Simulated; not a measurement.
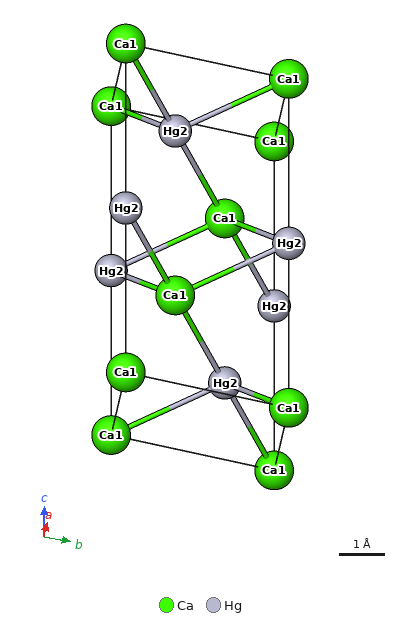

*The input geometry (ball-and-stick view of the cell 3 times as large as that of the calculation, set on its symmetry axes, seen at an oblique angle; atoms are numbered from 1 in the order of the input).*

Near neighbours in the crystal (not all of them lie inside the picture): Ca has 6 Hg at 2.84 Å; Hg has 6 Ca at 2.84 Å.

**Run report: CaHg, single-point calculation**

CaHg (2 atoms in the cell), computed with DFT LDA, scalar-relativistic, plane waves, PAW, no spin polarisation.

The structure derives from a Materials Project entry. Figures and captions count atoms from 1; the log counts them from 0 in places.

### What the program printed
```
Engine: dft, aarch64-unknown-linux-gnu
Pseudopotentials: kind: paw
Pseudopotential: Ca, paw, valence charge 10, recommended cutoff 420 eV (normal), Ca.paw
Pseudopotential: Hg, paw, valence charge 20, recommended cutoff 420 eV (normal), Hg.paw
Functional definition: SPW92
  exchange = slater_x
  correlation = pw_c
Crystal: 2 atoms, lattice volume = 42.900 Å³
Basis set: ecut = 420 eV, 819 PW (Γ)
Bands: 19, of which v1, the nominal top of the filled ones, is band 15 counted from 1 (14 counted from 0)
Symmetry: 12 space group operations
Space group: R-3m (ITA 166), of the structure as read, at distance tolerance 3.5e-5 Å
k-points: 288 of 2744
Non-local potential: Ca, projectors of the file, l = 0: 3, l = 1: 2, l = 2: 2
Non-local potential: Hg, projectors of the file, l = 0: 3, l = 1: 2, l = 2: 2, l = 3: 1
PAW form: soft (Blöchl's): semilocal exchange-correlation on the pseudo side does not see the compensation charge
PAW frozen core: Ca, regenerated for the run's functional, and the local potential with it (the file was generated under x = pbe(κ = 0.804, μ = 0.2195149727645171), c = pbe(β = 0.06672455060314922))
PAW frozen core: Hg, regenerated for the run's functional, and the local potential with it (the file was generated under x = pbe(κ = 0.804, μ = 0.2195149727645171), c = pbe(β = 0.06672455060314922))
PAW one-centre angular grid: Ca, 110 points (default); XC on 64 Gauss nodes
PAW one-centre angular grid: Hg, 590 points (default); XC on 64 Gauss nodes
Initial density: superposition of atomic densities (neutral atoms: chi_scale 0, normalization atom), corrected by the library's trained network
Initial wavefunctions: pseudopotential atomic-orbital guess
Functional: x = slater, c = lda
SCF iter   1: F=—  HF=-15295.596423 eV  |F-HF|=—  |Δ(HF+E_count)|=         —  Δρ=5.39e-3  dr2=6.88e-3  ethr=1.77e-3  ⟨swp⟩=6.4  Hψ=29319  notcnv=0
preconditioner: auto → Kerker (q_TF=auto, 2.570 Å⁻¹)  [metal: Δε(μ)=0.004 eV  Ē_g=13.851 eV  σ=0.150 eV  W_gap=0.02  n_scr=14 (ndim 8)  ℏωp=25.4 eV  f_vac=0.000  D(μ)=1.28/eV (n_scr^D=12)]
SCF iter   2: F=—  HF=-15295.595167 eV  |F-HF|=—  |Δ(HF+E_count)|=   1.26e-3  Δρ=3.09e-3  dr2=2.48e-3  ethr=2.29e-5  ⟨swp⟩=2.0  Hψ=9347  notcnv=0
SCF iter   3: F=—  HF=-15295.594716 eV  |F-HF|=—  |Δ(HF+E_count)|=   4.51e-4  Δρ=6.85e-4  dr2=2.25e-4  ethr=8.26e-6  ⟨swp⟩=2.0  Hψ=7090  notcnv=0
SCF iter   4: F=—  HF=-15295.594674 eV  |F-HF|=—  |Δ(HF+E_count)|=   4.24e-5  Δρ=2.91e-4  dr2=4.00e-5  ethr=7.48e-7  ⟨swp⟩=2.1  Hψ=9138  notcnv=0
SCF iter   5: F=—  HF=-15295.594662 eV  |F-HF|=—  |Δ(HF+E_count)|=   1.17e-5  Δρ=8.05e-5  dr2=3.43e-6  ethr=1.33e-7  ⟨swp⟩=2.5  Hψ=9286  notcnv=0
SCF iter   6: F=—  HF=-15295.594662 eV  |F-HF|=—  |Δ(HF+E_count)|=   6.80e-7  Δρ=1.87e-5  dr2=1.97e-7  ethr=1.14e-8  ⟨swp⟩=1.8  Hψ=5841  notcnv=0
SCF iter   7: F=-15295.594662 eV  HF=-15295.594662 eV  |F-HF|=2.78e-9  |Δ(HF+E_count)|=   5.43e-8  Δρ=3.43e-6  dr2=5.31e-9  ethr=3.33e-10  ⟨swp⟩=5.3  Hψ=23529  notcnv=0
SCF 1 converged in 7 iterations: F = -15295.594662 eV  dr2 = 5.31e-9
  greatest PAW one-centre occupation: 1.000 electrons in one spin orbital (limit 2), on the Hg atom at site 1 (counted from 0), in its partial waves of l = 0
SCF converged after 7 iterations
Free energy (F): -15295.594662 eV
Harris-Foulkes:  -15295.594662 eV  (|F-HF|=2.78e-9)
Internal energy: -15295.580268 eV  (E = F + TS)
E sigma→0 (E₀):  -15295.587465 eV
Entropy (-TS):   -0.014394 eV (-7.197 meV/atom)
Fermi energy:    14.046778 eV
--- Per-component energies (eV) ---
  E_band       = -503.640668
  E_kinetic    = 891.404950
  E_local      = -3315.074691  (includes V_loc(G=0)·N_el)
  E_nonlocal   = 145.200074
  E_hartree    = 1363.407146
  E_xc         = -358.803814
  E_vxc        = -438.033157  (∫ρ·V_xc dr)
  E_paw        = -10471.133686  (= ΣΔE_a)
  E_vpaw       = -513.953495  (= ΣTr[D̂ρ^β])
  E_aug_tail   = 0.000836  (compensation charges beyond the density's cutoff)
  E_ewald      = -3551.440341
  E_core_change = 0.859259  (= ΣΔE_core)
  E_smearing   = -0.014394  (= −TS)
  E_closure    = -0.000000  (closes the sum)
  Σ components = -15295.594662   (vs F -15295.594662, Δ=0.00e0)
--- Forces (eV/Å), atoms counted from 1 ---
  atom   1  Ca    -0.00000000    -0.00000000     0.00000000
  atom   2  Hg     0.00000000    -0.00000000     0.00000000
  max |Σ_I F_I| component: 3.33e-29 eV/Å
--- Stress (GPa, compression-positive) ---
       15.558195      -3.616323      -3.616323
       -3.616323      15.558195      -3.616323
       -3.616323      -3.616323      15.558195
  P = ⅓ Tr σ = 15.5582 GPa (155.582 kbar)
--- Band table (eV; the first three rows and the last of 288) ---
  k-point 0: bands = ["-102.1966", "-50.5068", "-50.5068", "-50.3943", "-26.4129", "-7.7007", "-7.7007", "-7.6260", "5.5965", "5.5965", "5.6410", "5.9010", "5.9010", "6.3676", "16.3884", "16.3884", "18.1238", "18.9433", "18.9433"]
  k-point 1: bands = ["-102.1966", "-50.5069", "-50.5068", "-50.3943", "-26.4117", "-7.7106", "-7.7018", "-7.6310", "5.6067", "5.6166", "5.7289", "5.9106", "5.9139", "6.3644", "16.2313", "16.3196", "18.0166", "18.3913", "18.6650"]
  k-point 2: bands = ["-102.1966", "-50.5072", "-50.5067", "-50.3946", "-26.4086", "-7.7423", "-7.7049", "-7.6408", "5.6354", "5.6655", "5.9381", "5.9499", "5.9965", "6.3575", "15.6608", "16.0990", "17.7947", "17.9144", "18.2087"]
  k-point 287: bands = ["-102.1965", "-50.5088", "-50.5088", "-50.3994", "-26.3614", "-7.9337", "-7.8413", "-7.8413", "5.8980", "5.9514", "5.9514", "6.5854", "6.5854", "11.3706", "11.6674", "13.5615", "13.5615", "19.1663", "19.1663"]
```

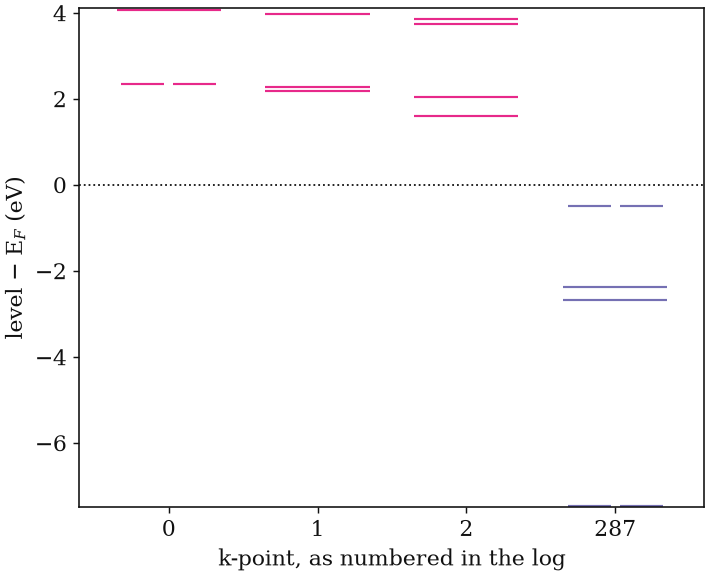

*Kohn–Sham levels near the Fermi level (dotted) at the few k-points that the log prints; levels within 0.02 eV of each other stand side by side.*

The system is metallic on the full mesh.

This output came from the following input.

### Input
```yaml
crystal:
  lattice:
    - [3.5538744116, 0.451047592, 0.451047592]
    - [0.451047592, 3.5538744116, 0.451047592]
    - [0.451047592, 0.451047592, 3.5538744116]
  atoms:
    - { symbol: Ca, position: [0.0, 0.0, 0.0] }
    - { symbol: Hg, position: [0.5, 0.5, 0.5] }
basis:
  ecutwfc: 420
kpoints:
  mp_grid: { grid: [14, 14, 14] }
hamiltonian:
  xc: lda
  pseudopotentials: { kind: paw }
scf:
  occupations: { method: gaussian, width: 0.15 }
output:
  forces: true
  stress: true
  eigenvalues: true
```

Launch command:
```bash
dft run input.yaml --threads 1 --pin off --max-ram 2048MiB --backend cpu --events-out ev --progress --plain --runs-dir out
```

### Summary

```json
{"quantity": "outcome", "value": "converged"}
{"quantity": "space group (tolerance 0.01 Å)", "value": "R-3m (166)"}
{"quantity": "electrons treated", "value": "30"}
{"quantity": "free energy", "value": "−15295.5947 eV"}
{"quantity": "Fermi energy", "value": "14.047 eV"}
{"quantity": "gap on the k-point mesh", "value": "none (metallic)"}
{"quantity": "pressure", "value": "15.56 GPa"}
{"quantity": "largest force (length of the vector)", "value": "under 0.001 eV/Å"}
{"quantity": "hardware", "value": "1 thread of Arm Neoverse N1, 98 GiB of memory available, shared host"}
{"quantity": "wall time", "value": "19 s"}
{"quantity": "peak memory", "value": "0.44 GiB"}
```

### Remarks

Spin–orbit coupling is left out, which matters for Hg. The cell is under a pressure of 15.6 GPa at this level, so it is not at its equilibrium volume.
